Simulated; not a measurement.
# ¹⁷O MAS NMR of TiO₂ at two fields

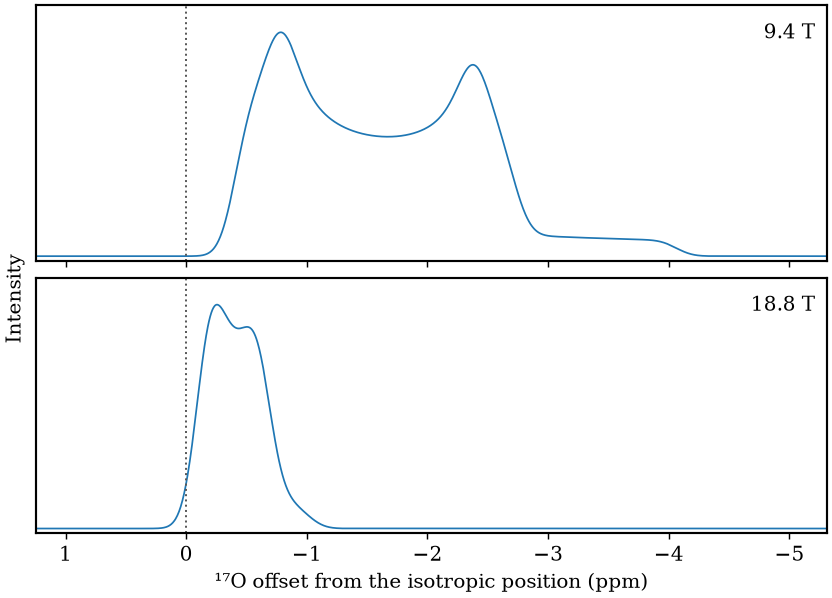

TiO₂, trigonal, space group P3₁21 (No. 152). The field gradients at the nuclei come from a PBEsol calculation by the program. ¹⁷O has spin 5/2. Drawn is its central transition under fast spinning, to second order in the quadrupolar coupling, with 0.25 ppm of broadening; dotted lines mark the isotropic shift.

| site | neighbours | atoms in the computed cell | C_Q (MHz) | η |
| --- | --- | --- | --- | --- |
| O | the bridge Ti–O–Ti (angle 137°) | 6 | 0.89 | 0.17 |

The steps and horns of the line aren't separate sites; they belong to crystallites turned differently against the field. The second-order effect pulls the line to the right of its isotropic position, the centre of gravity of O by 1.6 ppm at 9.4 T and by 0.4 ppm at 18.8 T. In ppm it falls with the square of the field, so the width shrinks by the same factor, 4.0. TiO₂ normally takes another structure (P4₂/mnm).

Measured cost: 2.8 s on 4 threads of Arm Neoverse V1, shared host (SCF and fields at the nuclei, PBEsol, TiO2, 9 atoms, k-mesh 4×4×3, cutoff 420 eV).
